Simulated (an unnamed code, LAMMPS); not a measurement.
**An extra electron or hole in a frame of Zn2+ triflate in diethyl carbonate and gamma-butyrolactone from 300 K (155 atoms)**

Aim: add and remove one electron in a frame of Zn2+ triflate in diethyl carbonate and gamma-butyrolactone from 300 K (155 atoms), with atoms held and relaxed, and read trapping energy and localisation.

Method: Kohn-Sham DFT, PBE+D4, PAW (set soft_2), plane waves, in the unnamed code.

## Step 1: Set-up

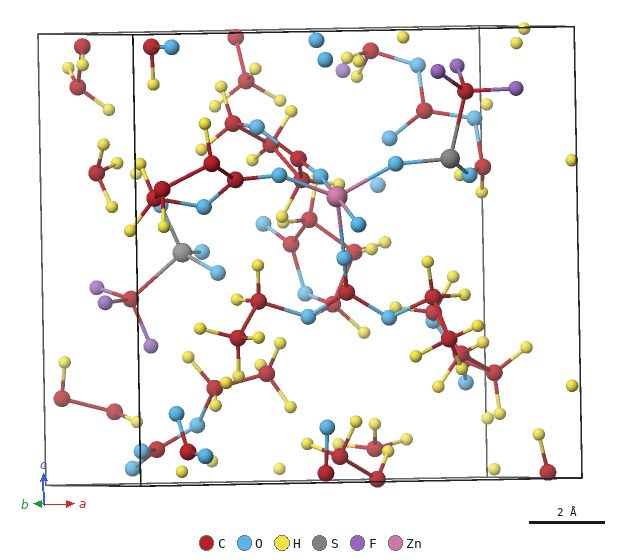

The cell as given, slightly off an axis (carbon red, oxygen blue, hydrogen yellow, sulfur grey, fluorine purple, zinc pink). Bonds to atoms that aren't drawn are left out. Some periodic images of atoms are drawn too.

The cell holds 155 atoms: 43 C, 29 O, 74 H, 2 S, 6 F and 1 Zn. Its edges and angles: a = 12.110 Å, b = 12.110 Å, c = 12.110 Å, α = 90.0°, β = 90.0°, γ = 90.0°. 5 diethyl carbonate, 4 gamma-butyrolactone, 1 Zn2+, 2 triflate placed at random, at 1.21 g/cm³; overlaps pushed apart, then 10 ps at 550 K with divalent ions of Li, Roberts, Chakravorty and Merz (J. Chem. Theory Comput. 9, 2733 (2013)); MMFF94 bonds, angles, torsions, charges and radii (Halgren, J. Comput. Chem. 17, 490 (1996)) in harmonic and 12-6 forms; charges of ions scaled by 0.8. Snapshot after 30 ps at 300 K and fixed volume.

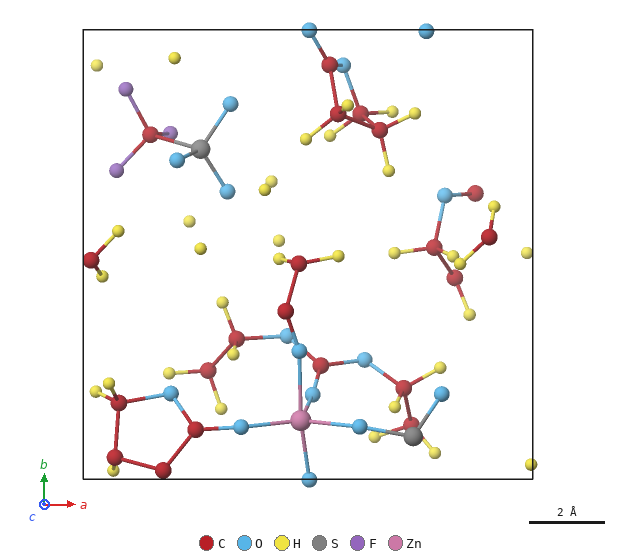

A slice 6 Å thick through the middle of the cell. Bonds to atoms that aren't drawn are left out.

Limits known from the start: The network of contacts between molecules at the start is that of the classical potential that made the cell, and needn't be the one that DFT or experiment would give. Sampling is at Γ alone, for a cell whose shortest periodic width is 12 Å. The liquid is relaxed first, so the results are those of a frozen frame at zero temperature.

## Step 2: Single point at the start

A single point comes first, to see the forces before anything moves.

Input file input.yaml:

```yaml
crystal:
  lattice:
    - [12.11045, 0.0, 0.0]
    - [0.0, 12.11045, 0.0]
    - [0.0, 0.0, 12.11045]
  atoms:
    - { symbol: C, position: [0.99319, 0.32656, 0.01205] }
    - { symbol: C, position: [0.10629, 0.30088, 0.97067] }
    - { symbol: O, position: [0.12628, 0.18132, 0.96972] }
    - { symbol: C, position: [0.13762, 0.13509, 0.07317] }
    - { symbol: O, position: [0.12355, 0.18416, 0.15774] }
    - { symbol: O, position: [0.15397, 0.02739, 0.06341] }
    - { symbol: C, position: [0.15125, 0.96528, 0.16027] }
    - { symbol: C, position: [0.03102, 0.95869, 0.19162] }
    - { symbol: H, position: [0.96878, 0.30171, 0.09653] }
    - { symbol: H, position: [0.9307, 0.28784, 0.96435] }
    - { symbol: H, position: [0.9757, 0.4131, 0.99521] }
    - { symbol: H, position: [0.11705, 0.33658, 0.88731] }
    - { symbol: H, position: [0.16689, 0.33911, 0.02831] }
    - { symbol: H, position: [0.18427, 0.8861, 0.13736] }
    - { symbol: H, position: [0.19997, 0.00872, 0.2252] }
    - { symbol: H, position: [0.03042, 0.92016, 0.27216] }
    - { symbol: H, position: [0.98394, 0.90955, 0.13099] }
    - { symbol: H, position: [0.99025, 0.04206, 0.20433] }
    - { symbol: C, position: [0.69582, 0.76281, 0.06892] }
    - { symbol: C, position: [0.69308, 0.72086, 0.95058] }
    - { symbol: O, position: [0.78906, 0.67254, 0.91678] }
    - { symbol: C, position: [0.7905, 0.61813, 0.81641] }
    - { symbol: O, position: [0.70834, 0.60874, 0.75666] }
    - { symbol: O, position: [0.89691, 0.58674, 0.79755] }
    - { symbol: C, position: [0.90339, 0.53835, 0.68979] }
    - { symbol: C, position: [0.01723, 0.48681, 0.69253] }
    - { symbol: H, position: [0.6266, 0.82291, 0.08021] }
    - { symbol: H, position: [0.77702, 0.80428, 0.08816] }
    - { symbol: H, position: [0.68359, 0.70041, 0.12397] }
    - { symbol: H, position: [0.62632, 0.66108, 0.9365] }
    - { symbol: H, position: [0.6762, 0.79204, 0.89349] }
    - { symbol: H, position: [0.83845, 0.47866, 0.67328] }
    [... 117 atom lines left out ...]
    - { symbol: O, position: [0.32772, 0.83441, 0.51154] }
    - { symbol: C, position: [0.14969, 0.76613, 0.41048] }
    - { symbol: F, position: [0.19395, 0.76917, 0.30539] }
    - { symbol: F, position: [0.09485, 0.86731, 0.43639] }
    - { symbol: F, position: [0.0743, 0.68629, 0.40376] }
    - { symbol: Zn, position: [0.48402, 0.13027, 0.63228] }
kpoints:
  mp_grid: { grid: [1, 1, 1] }
hamiltonian:
  xc: pbe
  dispersion: d4
scf:
  occupations: { method: fixed }
output:
  forces: true
```

Started as:

```sh
> dft run input.yaml --threads 4 --pin off --max-ram 8192MiB --backend cpu --events-out ev --progress --plain --runs-dir out
```

Numbers of over 12 decimals in the logs are rounded to 6 here.

The log of the run:

```text
[...]
Pseudopotentials: kind: paw
Pseudopotential: C, paw, valence charge 4, recommended cutoff 420 eV (normal), C.paw
Pseudopotential: O, paw, valence charge 6, recommended cutoff 420 eV (normal), O.paw
Pseudopotential: H, paw, valence charge 1, recommended cutoff 420 eV (normal), H.paw
Pseudopotential: S, paw, valence charge 6, recommended cutoff 420 eV (normal), S.paw
Pseudopotential: F, paw, valence charge 7, recommended cutoff 420 eV (normal), F.paw
Pseudopotential: Zn, paw, valence charge 12, recommended cutoff 420 eV (normal), Zn.paw
[... 5 lines on functional and potentials left out ...]
Crystal: 155 atoms, lattice volume = 1776.155 Å³
Basis set: ecut = 420 eV, 34697 PW (Γ), exchange–correlation on 162×162×162 points (8 copies of the dense FFT grid, shifted against one another)
Bands: 398, of which v1, the nominal top of the filled ones, is band 243 counted from 1 (242 counted from 0)
Symmetry: 1 space group operations
Space group: P1 (ITA 1), of the structure as read, at distance tolerance 1.2e-4 Å
k-points: 1
[... 13 lines on functional and potentials left out ...]
Initial density: superposition of atomic densities (neutral atoms: chi_scale 0, normalization atom), corrected by the library's trained network
Initial wavefunctions: pseudopotential atomic-orbital guess
[...]
SCF iter   1: F=—  HF=-38388.431945 eV  |F-HF|=—  |Δ(HF+E_count)|=         —  Δρ=5.21e-3  dr2=6.42e-1  ethr=1.77e-3  ⟨swp⟩=4.0  Hψ=1309  notcnv=0  defer=152
preconditioner: auto → Resta (q_TF=auto, 2.198 Å⁻¹)  ε∞=2.4  [insulator: Δε(μ)=3.644 eV  Ē_g=16.090 eV  n_scr=304 (ndim 8)  ℏωp=19.0 eV  f_vac=0.299  ε∞_Penn≈2.4]
SCF iter   2: F=—  HF=-38388.292187 eV  |F-HF|=—  |Δ(HF+E_count)|=   1.40e-1  Δρ=2.67e-3  dr2=1.48e-1  ethr=1.32e-4  ⟨swp⟩=2.0  Hψ=625  notcnv=0  defer=153
SCF iter   3: F=—  HF=-38388.281283 eV  |F-HF|=—  |Δ(HF+E_count)|=   1.09e-2  Δρ=1.67e-3  dr2=6.03e-2  ethr=3.04e-5  ⟨swp⟩=3.0  Hψ=479  notcnv=0  defer=71
automatic band count: iteration 3 solves 316 bands in place of 398: the levels show a gap, and the empty bands left out lie too high to hold charge; the band table lists the bands solved (type scf.n_extra_bands for more)
SCF iter   4: F=—  HF=-38388.269641 eV  |F-HF|=—  |Δ(HF+E_count)|=   1.16e-2  Δρ=5.33e-4  dr2=7.36e-3  ethr=1.24e-5  ⟨swp⟩=3.0  Hψ=555  notcnv=0  defer=71
SCF iter   5: F=—  HF=-38388.268117 eV  |F-HF|=—  |Δ(HF+E_count)|=   1.52e-3  Δρ=2.92e-4  dr2=1.59e-3  ethr=1.51e-6  ⟨swp⟩=3.0  Hψ=478  notcnv=0  defer=71
[...]
SCF iter  10: F=—  HF=-38388.270688 eV  |F-HF|=—  |Δ(HF+E_count)|=   7.41e-8  Δρ=2.79e-6  dr2=1.26e-7  ethr=2.06e-11  ⟨swp⟩=5.0  Hψ=1190  notcnv=0
SCF iter  11: F=-38388.270688 eV  HF=-38388.270688 eV  |F-HF|=6.61e-9  |Δ(HF+E_count)|=   6.60e-9  Δρ=1.04e-6  dr2=1.85e-8  ethr=2.06e-11  ⟨swp⟩=4.0  Hψ=1001  notcnv=0
SCF 1 converged in 11 iterations: F = -38388.270688 eV  dr2 = 1.85e-8
[...]
SCF converged after 11 iterations
Free energy (F): -38388.270688 eV
Harris-Foulkes:  -38388.270688 eV  (|F-HF|=6.61e-9)
Internal energy: -38388.270688 eV  (E = F + TS)
E sigma→0 (E₀):  -38388.270688 eV
Fermi energy:    -0.508014 eV
--- Per-component energies (eV) ---
[...]
Σ components = -38388.270688   (vs F -38388.270688, Δ=0.00e0)
--- Forces (eV/Å), atoms counted from 1 ---
  atom   1  C     -1.05059142     0.37106233     0.22624599
  atom   2  C      0.51285571    -0.06493258     1.39120549
  atom   3  O      0.51313571    -0.23116599    -0.10958907
  atom   4  C     -0.84733392     0.29725407    -1.59221517
[...]
atom 155  Zn     1.06061445     1.34005257     0.97772545
  max |Σ_I F_I| component: 3.67e-5 eV/Å
```

Wall time 11 s (4 threads of AMD EPYC 9R14 (Zen 4), shared host); peak memory 2.2 GiB.

The r.m.s. force at the start is 0.98 eV/Å.

## Step 3: Relaxation

The atoms are relaxed in the fixed cell, aiming at the force tolerance of the input.

Input file input.yaml:

```yaml
crystal:
  lattice:
    - [12.11045, 0.0, 0.0]
    - [0.0, 12.11045, 0.0]
    - [0.0, 0.0, 12.11045]
  atoms:
    [... the 155 atom lines of step 2 ...]
kpoints:
  mp_grid: { grid: [1, 1, 1] }
hamiltonian:
  xc: pbe
  dispersion: d4
scf:
  occupations: { method: fixed }
output:
  forces: true
relax:
  f_tol: 0.06
  max_steps: 150
```

The log of the run:

```text
[...]
Crystal: 155 atoms, lattice volume = 1776.155 Å³
Basis set: ecut = 420 eV, 34697 PW (Γ), exchange–correlation on 162×162×162 points (8 copies of the dense FFT grid, shifted against one another)
Bands: 398, of which v1, the nominal top of the filled ones, is band 243 counted from 1 (242 counted from 0)
Symmetry: 1 space group operations
[...]
k-points: 1
[...]
SCF iter   1: F=—  HF=-38388.431944 eV  |F-HF|=—  |Δ(HF+E_count)|=         —  Δρ=5.21e-3  dr2=6.42e-1  ethr=1.77e-3  ⟨swp⟩=4.0  Hψ=1309  notcnv=0  defer=152
[...]
SCF iter   7: F=-38388.270679 eV  HF=-38388.270687 eV  |F-HF|=7.83e-6  |Δ(HF+E_count)|=   2.52e-5  Δρ=3.86e-5  dr2=2.35e-5  ethr=1.85e-8  ⟨swp⟩=3.0  Hψ=1046  notcnv=0
SCF 1 converged in 7 iterations: F = -38388.270679 eV  dr2 = 2.35e-5
[...]
relax step   1: F+E_penalty+E_count = -38388.27067939 eV  Δ(F+E_penalty+E_count) = +0.000e0 eV  max|allowed force component| = 4.468e0 eV/Å  Δτ_max = 0.0000 Å  (7 SCF iters, dr2 threshold 9.00e-5 eV, accepted)
[... from here on, the SCF cycles and remarks between the steps are left out ...]
relax step   2: F+E_penalty+E_count = -38394.20451727 eV  Δ(F+E_penalty+E_count) = -5.934e0 eV  max|allowed force component| = 2.165e0 eV/Å  Δτ_max = 0.1944 Å  (7 SCF iters, dr2 threshold 1.00e-4 eV, accepted)
relax step   3: F+E_penalty+E_count = -38395.61102276 eV  Δ(F+E_penalty+E_count) = -1.407e0 eV  max|allowed force component| = 1.656e0 eV/Å  Δτ_max = 0.1940 Å  (7 SCF iters, dr2 threshold 1.00e-4 eV, accepted)
relax step   4: F+E_penalty+E_count = -38396.03522731 eV  Δ(F+E_penalty+E_count) = -4.242e-1 eV  max|allowed force component| = 8.403e-1 eV/Å  Δτ_max = 0.2000 Å  (7 SCF iters, dr2 threshold 1.00e-4 eV, accepted)
relax step   5: F+E_penalty+E_count = -38396.35181470 eV  Δ(F+E_penalty+E_count) = -3.166e-1 eV  max|allowed force component| = 3.057e-1 eV/Å  Δτ_max = 0.1943 Å  (7 SCF iters, dr2 threshold 1.00e-4 eV, accepted)
relax step   6: F+E_penalty+E_count = -38396.50239260 eV  Δ(F+E_penalty+E_count) = -1.506e-1 eV  max|allowed force component| = 3.104e-1 eV/Å  Δτ_max = 0.1940 Å  (8 SCF iters, dr2 threshold 1.24e-5 eV, accepted)
relax step   7: F+E_penalty+E_count = -38396.61969970 eV  Δ(F+E_penalty+E_count) = -1.173e-1 eV  max|allowed force component| = 2.845e-1 eV/Å  Δτ_max = 0.1951 Å  (8 SCF iters, dr2 threshold 1.27e-5 eV, accepted)
relax step   8: F+E_penalty+E_count = -38396.69045803 eV  Δ(F+E_penalty+E_count) = -7.076e-2 eV  max|allowed force component| = 2.629e-1 eV/Å  Δτ_max = 0.1801 Å  (7 SCF iters, dr2 threshold 6.80e-5 eV, accepted)
relax step   9: F+E_penalty+E_count = -38396.75012500 eV  Δ(F+E_penalty+E_count) = -5.967e-2 eV  max|allowed force component| = 3.461e-1 eV/Å  Δτ_max = 0.1759 Å  (7 SCF iters, dr2 threshold 5.81e-5 eV, accepted)
relax step  10: F+E_penalty+E_count = -38396.80383377 eV  Δ(F+E_penalty+E_count) = -5.371e-2 eV  max|allowed force component| = 4.099e-1 eV/Å  Δτ_max = 0.1558 Å  (6 SCF iters, dr2 threshold 1.00e-4 eV, accepted)
relax step  11: F+E_penalty+E_count = -38396.84923191 eV  Δ(F+E_penalty+E_count) = -4.540e-2 eV  max|allowed force component| = 2.523e-1 eV/Å  Δτ_max = 0.1469 Å  (6 SCF iters, dr2 threshold 1.00e-4 eV, accepted)
relax step  12: F+E_penalty+E_count = -38396.87930528 eV  Δ(F+E_penalty+E_count) = -3.007e-2 eV  max|allowed force component| = 2.460e-1 eV/Å  Δτ_max = 0.1276 Å  (7 SCF iters, dr2 threshold 2.41e-5 eV, accepted)
relax step  13: F+E_penalty+E_count = -38396.90321020 eV  Δ(F+E_penalty+E_count) = -2.390e-2 eV  max|allowed force component| = 4.041e-1 eV/Å  Δτ_max = 0.1291 Å  (7 SCF iters, dr2 threshold 2.29e-5 eV, accepted)
relax step  14: F+E_penalty+E_count = -38396.92038772 eV  Δ(F+E_penalty+E_count) = -1.718e-2 eV  max|allowed force component| = 4.770e-1 eV/Å  Δτ_max = 0.1037 Å  (6 SCF iters, dr2 threshold 1.00e-4 eV, accepted)
relax step  15: F+E_penalty+E_count = -38396.93615477 eV  Δ(F+E_penalty+E_count) = -1.577e-2 eV  max|allowed force component| = 4.916e-1 eV/Å  Δτ_max = 0.1068 Å  (6 SCF iters, dr2 threshold 1.00e-4 eV, accepted)
relax step  16: F+E_penalty+E_count = -38396.95067251 eV  Δ(F+E_penalty+E_count) = -1.452e-2 eV  max|allowed force component| = 4.662e-1 eV/Å  Δτ_max = 0.1372 Å  (6 SCF iters, dr2 threshold 1.00e-4 eV, accepted)
relax step  17: F+E_penalty+E_count = -38396.96427716 eV  Δ(F+E_penalty+E_count) = -1.360e-2 eV  max|allowed force component| = 3.844e-1 eV/Å  Δτ_max = 0.1263 Å  (6 SCF iters, dr2 threshold 1.00e-4 eV, accepted)
relax step  18: F+E_penalty+E_count = -38396.97937371 eV  Δ(F+E_penalty+E_count) = -1.510e-2 eV  max|allowed force component| = 2.794e-1 eV/Å  Δτ_max = 0.1300 Å  (6 SCF iters, dr2 threshold 1.00e-4 eV, accepted)
relax step  19: F+E_penalty+E_count = -38396.99238211 eV  Δ(F+E_penalty+E_count) = -1.301e-2 eV  max|allowed force component| = 2.834e-1 eV/Å  Δτ_max = 0.1540 Å  (7 SCF iters, dr2 threshold 4.13e-5 eV, accepted)
relax step  20: F+E_penalty+E_count = -38397.00230377 eV  Δ(F+E_penalty+E_count) = -9.922e-3 eV  max|allowed force component| = 3.211e-1 eV/Å  Δτ_max = 0.1331 Å  (6 SCF iters, dr2 threshold 4.24e-5 eV, accepted)
relax step  21: F+E_penalty+E_count = -38397.01510358 eV  Δ(F+E_penalty+E_count) = -1.280e-2 eV  max|allowed force component| = 3.029e-1 eV/Å  Δτ_max = 0.1238 Å  (6 SCF iters, dr2 threshold 1.00e-4 eV, accepted)
relax step  22: F+E_penalty+E_count = -38397.02847493 eV  Δ(F+E_penalty+E_count) = -1.337e-2 eV  max|allowed force component| = 2.444e-1 eV/Å  Δτ_max = 0.1309 Å  (6 SCF iters, dr2 threshold 8.17e-5 eV, accepted)
relax step  23: F+E_penalty+E_count = -38397.03919700 eV  Δ(F+E_penalty+E_count) = -1.072e-2 eV  max|allowed force component| = 3.673e-1 eV/Å  Δτ_max = 0.1701 Å  (7 SCF iters, dr2 threshold 3.89e-5 eV, accepted)
relax step  24: F+E_penalty+E_count = -38397.04864807 eV  Δ(F+E_penalty+E_count) = -9.451e-3 eV  max|allowed force component| = 2.739e-1 eV/Å  Δτ_max = 0.0774 Å  (5 SCF iters, dr2 threshold 8.78e-5 eV, accepted)
[...]
relax step  33: F+E_penalty+E_count = -38397.10808801 eV  Δ(F+E_penalty+E_count) = -3.930e-3 eV  max|allowed force component| = 7.206e-2 eV/Å  Δτ_max = 0.0916 Å  (9 SCF iters, accepted)
relax step  34: F+E_penalty+E_count = -38397.10820867 eV  Δ(F+E_penalty+E_count) = -1.207e-4 eV  max|allowed force component| = 4.782e-1 eV/Å  Δτ_max = 0.1425 Å  (10 SCF iters, accepted)
[...]
relax step  36: F+E_penalty+E_count = -38397.11477522 eV  Δ(F+E_penalty+E_count) = -2.202e-3 eV  max|allowed force component| = 1.605e-1 eV/Å  Δτ_max = 0.0466 Å  (9 SCF iters, accepted)
relax step  37: F+E_penalty+E_count = -38397.11951441 eV  Δ(F+E_penalty+E_count) = -4.739e-3 eV  max|allowed force component| = 1.489e-1 eV/Å  Δτ_max = 0.1959 Å  (10 SCF iters, accepted)
[...]
relax step  41: F+E_penalty+E_count = -38397.13639607 eV  Δ(F+E_penalty+E_count) = -5.461e-3 eV  max|allowed force component| = 2.357e-1 eV/Å  Δτ_max = 0.1954 Å  (10 SCF iters, accepted)
relax step  42: F+E_penalty+E_count = -38397.14080627 eV  Δ(F+E_penalty+E_count) = -4.410e-3 eV  max|allowed force component| = 2.287e-1 eV/Å  Δτ_max = 0.0919 Å  (6 SCF iters, dr2 threshold 1.80e-5 eV, accepted)
relax step  43: F+E_penalty+E_count = -38397.15059967 eV  Δ(F+E_penalty+E_count) = -9.793e-3 eV  max|allowed force component| = 2.803e-1 eV/Å  Δτ_max = 0.1946 Å  (6 SCF iters, dr2 threshold 4.93e-5 eV, accepted)
relax step  44: F+E_penalty+E_count = -38397.15979741 eV  Δ(F+E_penalty+E_count) = -9.198e-3 eV  max|allowed force component| = 3.907e-1 eV/Å  Δτ_max = 0.1947 Å  (6 SCF iters, dr2 threshold 7.40e-5 eV, accepted)
relax step  45: F+E_penalty+E_count = -38397.17062075 eV  Δ(F+E_penalty+E_count) = -1.082e-2 eV  max|allowed force component| = 3.821e-1 eV/Å  Δτ_max = 0.1369 Å  (5 SCF iters, dr2 threshold 1.00e-4 eV, accepted)
relax step  46: F+E_penalty+E_count = -38397.18122333 eV  Δ(F+E_penalty+E_count) = -1.060e-2 eV  max|allowed force component| = 4.067e-1 eV/Å  Δτ_max = 0.1864 Å  (6 SCF iters, dr2 threshold 1.00e-4 eV, accepted)
relax step  47: F+E_penalty+E_count = -38397.19255565 eV  Δ(F+E_penalty+E_count) = -1.133e-2 eV  max|allowed force component| = 3.391e-1 eV/Å  Δτ_max = 0.0986 Å  (5 SCF iters, dr2 threshold 1.00e-4 eV, accepted)
relax step  48: F+E_penalty+E_count = -38397.20225810 eV  Δ(F+E_penalty+E_count) = -9.702e-3 eV  max|allowed force component| = 1.975e-1 eV/Å  Δτ_max = 0.0968 Å  (5 SCF iters, dr2 threshold 7.99e-5 eV, accepted)
relax step  49: F+E_penalty+E_count = -38397.20740970 eV  Δ(F+E_penalty+E_count) = -5.152e-3 eV  max|allowed force component| = 8.403e-2 eV/Å  Δτ_max = 0.0977 Å  (6 SCF iters, dr2 threshold 1.32e-5 eV, accepted)
relax step  50: F+E_penalty+E_count = -38397.20995572 eV  Δ(F+E_penalty+E_count) = -2.546e-3 eV  max|allowed force component| = 1.271e-1 eV/Å  Δτ_max = 0.1021 Å  (9 SCF iters, accepted)
relax step  51: F+E_penalty+E_count = -38397.21139863 eV  Δ(F+E_penalty+E_count) = -1.443e-3 eV  max|allowed force component| = 4.318e-2 eV/Å  Δτ_max = 0.0343 Å  (9 SCF iters, accepted)
relax step  52: F+E_penalty+E_count = -38397.21363474 eV  Δ(F+E_penalty+E_count) = -2.236e-3 eV  max|allowed force component| = 9.687e-2 eV/Å  Δτ_max = 0.0940 Å  (9 SCF iters, accepted)
relax step  53: F+E_penalty+E_count = -38397.21481073 eV  Δ(F+E_penalty+E_count) = -1.176e-3 eV  max|allowed force component| = 6.557e-2 eV/Å  Δτ_max = 0.1068 Å  (9 SCF iters, accepted)
relax step  54: F+E_penalty+E_count = -38397.21583106 eV  Δ(F+E_penalty+E_count) = -1.020e-3 eV  max|allowed force component| = 5.219e-2 eV/Å  Δτ_max = 0.0545 Å  (9 SCF iters, accepted)
SCF converged after 9 iterations
Free energy (F): -38397.215831 eV
[...]
Internal energy: -38397.215831 eV  (E = F + TS)
E sigma→0 (E₀):  -38397.215831 eV
Fermi energy:    -0.718108 eV
[...]
Σ components = -38397.215831   (vs F -38397.215831, Δ=0.00e0)
--- Forces (eV/Å), atoms counted from 1 ---
  atom   1  C     -0.00305075     0.00286316     0.00333961
  atom   2  C     -0.00048202    -0.00106645     0.00294149
  atom   3  O      0.00610988     0.00101832     0.00323227
  atom   4  C     -0.00521970     0.00340692     0.00332412
[...]
atom 155  Zn    -0.00440249     0.00437307     0.00340504
  max |Σ_I F_I| component: 1.74e-4 eV/Å
--- Relaxed structure (54 steps of the walk, 54 accepted, 0 SCFs on fresh bases) ---
  F+E_penalty+E_count = -38397.21583106 eV   max|allowed force component| = 5.219e-2 eV/Å
  atoms:
    - { symbol: C, position: [0.962184, 0.311819, -0.033990] }
    - { symbol: C, position: [0.083008, 0.284566, 0.983181] }
    - { symbol: O, position: [0.100005, 0.165831, 0.991395] }
    - { symbol: C, position: [0.091223, 0.123304, 0.093574] }
[...]
- { symbol: Zn, position: [0.494431, 0.156421, 0.619919] }
```

Run time: 7.6 min. Hardware: 4 threads; peak memory 2.2 GiB; 28 min of CPU time.

The relaxation converged after 54 steps, 8.95 eV below its start, with a largest force component of 0.052 eV/Å.

(Part 1 of 4 ends here.)

[Logs are printed without paths, hosts, clocks, repeated set-up lines and the standing remarks that a program may print on its own settings, such as how far it seeks lower states.]

[Hosts, paths, dates, database ids (printed as entryN), source tags and the programs' standing remarks are cut or masked in the printed files.]

[The MMFF94 radii named for the starting cell were scaled by 0.96; in molecules described by MMFF94, hydrogen bound to N, O or S took a small fixed 12-6 site in their place.]
